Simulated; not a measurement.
**AlN: single-point calculation**

- system: AlN (F-43m, 2 atoms in the cell)
- method: DFT, PBE, plane waves, PAW, spin-polarised

The structure was made by swapping elements on the sites of another compound; it need not be a known phase. Figures and captions count atoms from 1; the log counts them from 0 in places.

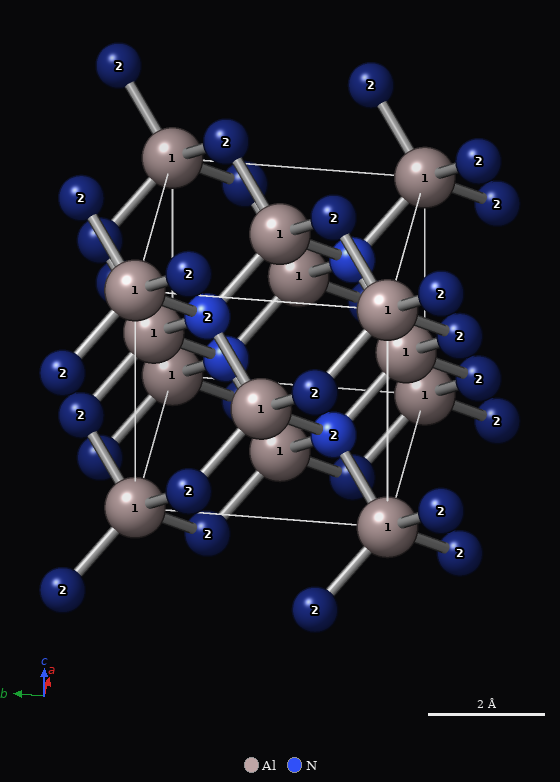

Figure 1. The structure (ball-and-stick view of the cell 4 times as large as that of the calculation, set on its symmetry axes, seen at an oblique angle; neighbours outside the cell are drawn fainter; atoms are numbered from 1 in the order of the input).

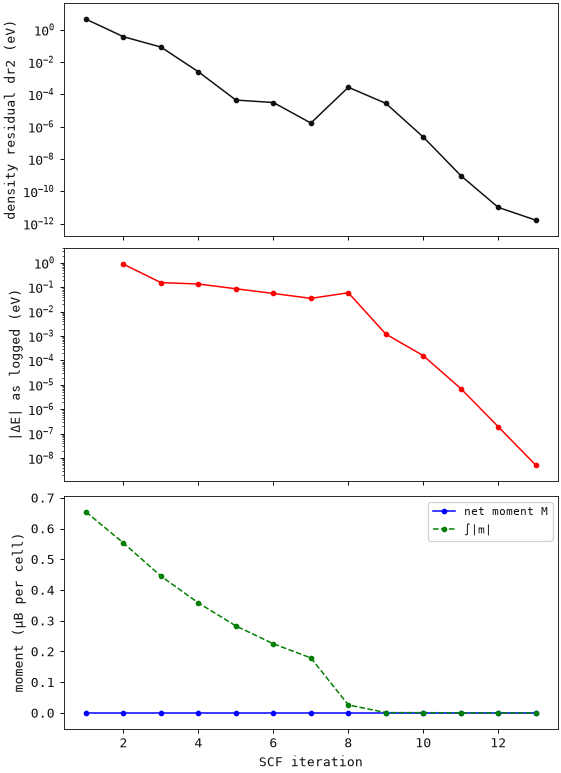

Figure 2. Convergence of the self-consistent field: density residual dr2, size of the energy change and magnetic moment against the SCF iteration. The residual comes down, with one marked jump up, by a factor of about 150, at step 8. The net moment stays at 0.0 μB per cell, and ∫|m| falls to zero.

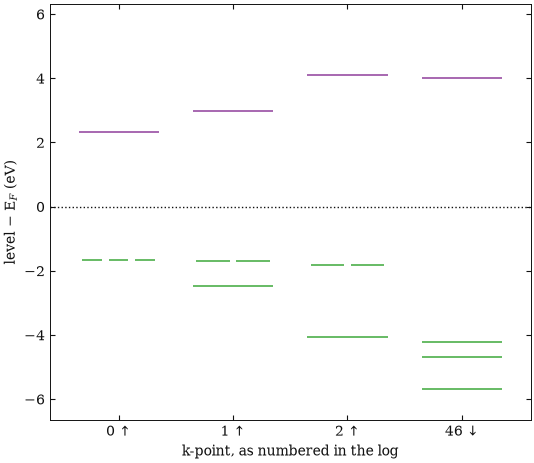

Figure 3. Kohn–Sham levels near the Fermi level (dotted) at the few k-points that the log prints; levels within 0.02 eV of each other stand side by side. Among these points the highest filled and lowest empty levels are 3.98 eV apart; the gap on the full mesh, 3.31 eV, has an edge at a point that isn't printed.

The input that produced these results follows, with the program's output.

**Input file**
```yaml
crystal:
  lattice:
    - [0.0, 2.2015426859, 2.2015426859]
    - [2.2015426859, 0.0, 2.2015426859]
    - [2.2015426859, 2.2015426859, 0.0]
  atoms:
    - { symbol: Al, position: [0.0, 0.0, 0.0], spin: 2.0 }
    - { symbol: "N", position: [0.75, 0.75, 0.75], spin: -2.0 }
basis:
  ecutwfc: 420
kpoints:
  mp_grid: { grid: [10, 10, 10] }
hamiltonian:
  xc: pbe
scf:
  occupations: { method: gaussian, width: 0.02 }
  eigensolver: { kind: davidson }
output:
  forces: true
  eigenvalues: true
  stress: true
magnetization:
  spin_polarized: true
```

Command:
```bash
dft run input.yaml --threads 1 --pin off --max-ram 2560MiB --backend cpu --events-out ev --progress --plain --runs-dir out
```

**Log**
```
Engine: dft, aarch64-unknown-linux-gnu
Pseudopotentials: kind: paw
Pseudopotential: Al, paw, valence charge 3, recommended cutoff 420 eV (normal), Al.paw
Pseudopotential: N, paw, valence charge 5, recommended cutoff 420 eV (normal), N.paw
Functional definition: PBE
  parameter kappa = 0.804
  parameter beta = 0.06672455060314922
  exchange = pbe_x(kappa = kappa, mu = beta*pi^2/3)
  correlation = pbe_c(beta = beta)
Crystal: 2 atoms, lattice volume = 21.341 Å³
Basis set: ecut = 420 eV, 411 PW (Γ), exchange–correlation on 48×48×48 points (8 copies of the dense FFT grid, shifted against one another)
Bands: 10, of which v1, the nominal top of the filled ones, is band 4 counted from 1 (3 counted from 0)
Symmetry: 24 space group operations
Space group: F-43m (ITA 216), of the structure as read, at distance tolerance 2.8e-5 Å
Magnetic group: BNS 216.74 (UNI 1576), of the structure as read, at distance tolerance 2.8e-5 Å
k-points: 47 of 1000 (time reversal used)
Non-local potential: Al, projectors of the file, l = 0: 2, l = 1: 2, l = 2: 1
Non-local potential: N, projectors of the file, l = 0: 2, l = 1: 2, l = 2: 1
PAW form: soft (Blöchl's): semilocal exchange-correlation on the pseudo side does not see the compensation charge
PAW one-centre angular grid: Al, 110 points (default); XC on 64 Gauss nodes
PAW one-centre angular grid: N, 110 points (default); XC on 64 Gauss nodes
Initial density: superposition of atomic densities (chi_scale 0.1, normalization cell, long waves kept (reshape's long-wave potential 0.00 eV rms))
Starting moments: Σ|m| = 4 μB on 2 of 2 sites
Starting magnetic order: compensated ferrimagnet; no operation exchanges its spin sublattices
Initial wavefunctions: pseudopotential atomic-orbital guess
Functional: x = pbe(κ = 0.804, μ = 0.2195149727645171), c = pbe(β = 0.06672455060314922)
iter 1 solved again at ethr=5.72e-2 eV; its pass at ethr=1.00e-1 eV (dr2=4.58e0 eV) is discarded
SCF iter   1: F=—  HF=-924.564941 eV  |F-HF|=—  |Δ(HF+E_count)|=         —  Δρ=1.37e-1 (↑1.37e-1 ↓2.08e-2)  dr2=4.58e0  dr2_m=1.03e0  M=0.000 μB ∫|m|=0.654 μB  β_m=0.30  ethr=5.72e-2  ⟨swp⟩=2.1  Hψ=5456  notcnv=0
preconditioner: auto → none  [insulator: Δε(μ)=3.786 eV  Ē_g=18.883 eV  σ=0.020 eV  W_gap=1.00  n_scr=0 (ndim 8)  ℏωp=22.7 eV  f_vac=0.000  D(μ)=0.00/eV (n_scr^D=0)  ε∞_Penn≈2.4]
iter 2 solved again at ethr=4.78e-3 eV; its pass at ethr=5.72e-2 eV (dr2=3.82e-1 eV) is discarded
SCF iter   2: F=—  HF=-923.681959 eV  |F-HF|=—  |Δ(HF+E_count)|=   8.83e-1  Δρ=6.72e-2 (↑6.72e-2 ↓5.25e-2)  dr2=3.76e-1  dr2_m=6.20e-1  M=0.000 μB ∫|m|=0.553 μB  β_m=0.30  ethr=4.78e-3  ⟨swp⟩=2.3  Hψ=3788  notcnv=0  defer=6
SCF iter   3: F=—  HF=-923.836479 eV  |F-HF|=—  |Δ(HF+E_count)|=   1.55e-1  Δρ=5.12e-2 (↑4.17e-2 ↓5.12e-2)  dr2=8.62e-2  dr2_m=3.83e-1  M=0.000 μB ∫|m|=0.445 μB  β_m=0.30  ethr=4.71e-3  ⟨swp⟩=2.6  Hψ=2075  notcnv=0  defer=3
SCF iter   4: F=—  HF=-923.972359 eV  |F-HF|=—  |Δ(HF+E_count)|=   1.36e-1  Δρ=3.54e-2 (↑3.54e-2 ↓3.18e-2)  dr2=2.53e-3  dr2_m=2.21e-1  M=0.000 μB ∫|m|=0.358 μB  β_m=0.30  ethr=1.08e-3  ⟨swp⟩=2.8  Hψ=2068  notcnv=0  defer=5
SCF iter   5: F=—  HF=-924.059308 eV  |F-HF|=—  |Δ(HF+E_count)|=   8.69e-2  Δρ=2.70e-2 (↑2.70e-2 ↓2.69e-2)  dr2=4.51e-5  dr2_m=1.42e-1  M=0.000 μB ∫|m|=0.283 μB  β_m=0.30  ethr=3.16e-5  ⟨swp⟩=4.0  Hψ=3065  notcnv=0  defer=12
SCF iter   6: F=—  HF=-924.115091 eV  |F-HF|=—  |Δ(HF+E_count)|=   5.58e-2  Δρ=2.17e-2 (↑2.12e-2 ↓2.17e-2)  dr2=3.19e-5  dr2_m=9.00e-2  M=0.000 μB ∫|m|=0.225 μB  β_m=0.30  ethr=5.64e-7  ⟨swp⟩=4.3  Hψ=3257  notcnv=0
Mixer restart at iter 6: flushing history
spin-set hold released at iteration 6 (site moments contracting): the magnetisation degrees of freedom join the quasi-Newton model from the next iteration; the mixer history was flushed
SCF iter   7: F=—  HF=-924.150217 eV  |F-HF|=—  |Δ(HF+E_count)|=   3.51e-2  Δρ=1.71e-2 (↑1.71e-2 ↓1.71e-2)  dr2=1.71e-6  dr2_m=5.71e-2  M=0.000 μB ∫|m|=0.179 μB  β_m=0.56  ethr=3.99e-7  ⟨swp⟩=4.2  Hψ=3173  notcnv=0
SCF iter   8: F=—  HF=-924.209725 eV  |F-HF|=—  |Δ(HF+E_count)|=   5.95e-2  Δρ=3.08e-3 (↑1.91e-3 ↓3.08e-3)  dr2=2.81e-4  dr2_m=1.21e-3  M=0.000 μB ∫|m|=0.026 μB  β_m=0.55  ethr=2.14e-8  ⟨swp⟩=6.0  Hψ=4182  notcnv=0
SCF iter   9: F=—  HF=-924.210936 eV  |F-HF|=—  |Δ(HF+E_count)|=   1.21e-3  Δρ=3.31e-4 (↑3.31e-4 ↓2.02e-4)  dr2=2.83e-5  dr2_m=7.30e-6  M=0.000 μB ∫|m|=0.001 μB  β_m=0.53  ethr=2.14e-8  ⟨swp⟩=4.8  Hψ=3024  notcnv=0
SCF iter  10: F=—  HF=-924.211093 eV  |F-HF|=—  |Δ(HF+E_count)|=   1.57e-4  Δρ=1.12e-4 (↑1.12e-4 ↓1.09e-4)  dr2=2.32e-7  dr2_m=2.34e-6  M=0.000 μB ∫|m|=0.001 μB  β_m=0.76  ethr=2.14e-8  ⟨swp⟩=4.0  Hψ=2013  notcnv=0
SCF iter  11: F=—  HF=-924.211100 eV  |F-HF|=—  |Δ(HF+E_count)|=   7.09e-6  Δρ=1.46e-5 (↑1.35e-5 ↓1.46e-5)  dr2=9.53e-10  dr2_m=3.81e-8  M=0.000 μB ∫|m|=0.000 μB  β_m=0.88  ethr=2.91e-9  ⟨swp⟩=4.0  Hψ=1964  notcnv=0
SCF iter  12: F=—  HF=-924.211100 eV  |F-HF|=—  |Δ(HF+E_count)|=   1.93e-7  Δρ=1.83e-6 (↑1.78e-6 ↓1.83e-6)  dr2=1.03e-11  dr2_m=6.38e-10  M=0.000 μB ∫|m|=0.000 μB  β_m=0.94  ethr=1.19e-11  ⟨swp⟩=5.0  Hψ=2215  notcnv=0
SCF iter  13: F=-924.211100 eV  HF=-924.211100 eV  |F-HF|=4.42e-11  |Δ(HF+E_count)|=   5.16e-9  Δρ=2.12e-7 (↑2.03e-7 ↓2.12e-7)  dr2=1.67e-12  dr2_m=7.93e-12  M=0.000 μB ∫|m|=0.000 μB  ethr=1.00e-12  ⟨swp⟩=4.4  Hψ=1981  notcnv=0
SCF 1 converged in 13 iterations: F = -924.211100 eV  dr2 = 1.67e-12
  greatest PAW one-centre occupation: 0.787 electrons in one spin orbital (limit 2), on the N atom at site 1 (counted from 0), in its partial waves of l = 0
the search or the solves at the SCF's close seem to have found levels that the self-consistency loop had missed (the run counts 1). By its estimate they hold under 1e-12 electrons; where the run keeps them, the occupations were computed again with them
WARN: the starting moments were not kept: the SCF closed with an absolute magnetisation of 2.5e-6 μB, where they sum to 4 μB in size (2 sites). That is at most 0.1 of that sum. Measured as dr2_m measures the in/out step, that magnetisation stands 1.4e-12 eV from none, at or under the dr2_threshold of 1.0e-7 eV: it is no larger than a step whose dr2_m would equal this threshold. The system may hold no moment; this SCF shows only that its start led to no more than that. To try another start: raise the starting moments (crystal.atoms[].spin, magnetization.per_species, magnetization.initial_magnetization, or on a non-collinear deck that types none of these the spinor_matrix: blocks that start its atoms; where the total moment is fixed, keep their sum and leave initial_magnetization as it is; typed ones take the place of any that the run laid by itself, positive ones on a crystal's lanthanoids without a Hubbard term where scf.initial_density.shell_occupations: [] is typed) or, if the notice of its spin-set hold's release reads "site moments contracting" or "site moments show no strong build", lengthen the hold (scf.mixing.spin_hold: { on: { confirm: 4 } }). Each may lead to a state that holds a moment. A second SCF, from the converged charge density, with the starting moments and any scf.initial_density.shell_occupations laid on it anew, would have followed, and was not run: the deck does not ask for one (magnetization.retry_lost_moments is false, the default). To let it run, set magnetization.retry_lost_moments: true and run the deck again, where that key's refused combinations let it; where memory then withholds it, that run's warning says so.
SCF converged after 13 iterations
Magnetization: 0.0000 μB (4.0000 up, 4.0000 down)
Absolute magnetization: 0.0000 μB (∫|ρ↑−ρ↓|, with the PAW one-centre terms)
Spin contamination: 0.0000 ħ² per cell (⟨S²⟩ above its minimum at these occupations)
Per-site moments (μB) at R_I (Å): [(-1.8524816954031214e-8, 0.7864691560709053), (-8.297494486799104e-7, 0.7864691560709053)]
Free energy (F): -924.211100 eV
Harris-Foulkes:  -924.211100 eV  (|F-HF|=4.42e-11)
Internal energy: -924.211100 eV  (E = F + TS)
E sigma→0 (E₀):  -924.211100 eV
Fermi energy:    8.378400 eV
--- Per-component energies (eV) ---
  E_band       = 13.742969
  E_kinetic    = 158.450839
  E_local      = -224.992978  (includes V_loc(G=0)·N_el)
  E_nonlocal   = 55.303432
  E_hartree    = 77.845456
  E_xc         = -101.544268
  E_vxc        = -107.580499  (∫ρ·V_xc dr)
  E_paw        = -595.034435  (= ΣΔE_a)
  E_vpaw       = -23.128855  (= ΣTr[D̂ρ^β])
  E_aug_tail   = 0.000097  (compensation charges beyond the density's cutoff)
  E_ewald      = -294.239243
  E_smearing   = -0.000000  (= −TS)
  E_closure    = 0.000000  (closes the sum)
  Σ components = -924.211100   (vs F -924.211100, Δ=0.00e0)
--- Forces (eV/Å), atoms counted from 1 ---
  atom   1  Al    -0.00000000    -0.00000000     0.00000000
  atom   2  N      0.00000000    -0.00000000    -0.00000000
  max |Σ_I F_I| component: 1.85e-16 eV/Å
--- Stress (GPa, compression-positive) ---
        0.014497       0.000000      -0.000000
        0.000000       0.014497       0.000000
       -0.000000       0.000000       0.014497
  P = ⅓ Tr σ = 0.0145 GPa (0.145 kbar)
--- Band table (eV; the first three rows and the last of 94) ---
  k-point 0 ↑: bands = ["-8.1086", "6.7223", "6.7223", "6.7223", "10.6985", "19.0677", "19.0677", "19.0677", "24.1324", "24.1324"]
  k-point 1 ↑: bands = ["-7.9666", "5.9112", "6.6713", "6.6713", "11.3673", "18.6787", "19.1971", "19.1971", "22.9245", "22.9245"]
  k-point 2 ↑: bands = ["-7.5629", "4.3294", "6.5441", "6.5441", "12.4954", "17.8821", "19.1378", "19.1378", "22.3993", "22.3993"]
  k-point 46 ↓: bands = ["-5.4757", "2.7057", "3.6899", "4.1589", "12.3901", "17.4072", "18.8647", "19.0586", "23.2969", "25.8617"]
```

**Summary**

| quantity | value |
| --- | --- |
| outcome | converged |
| space group (tolerance 0.01 Å) | F-43m (216) |
| electrons treated | 8 |
| free energy | −924.2111 eV |
| Fermi energy | 8.378 eV |
| gap on the k-point mesh | 3.31 eV |
| net moment of the cell | 0.00 μB |
| integrated absolute moment | 0.00 μB |
| pressure | 0.01 GPa |
| largest force (length of the vector) | under 0.001 eV/Å |
| hardware | 1 thread of Arm Neoverse V2, 112 GiB of memory available, shared host |
| wall time | 4.1 s |
| peak memory | 0.25 GiB |

Settings chosen away from the usual ones: scf.eigensolver.kind set to davidson; magnetization set to {"spin_polarized": true}. Warnings of the run: some starting moments were not kept.
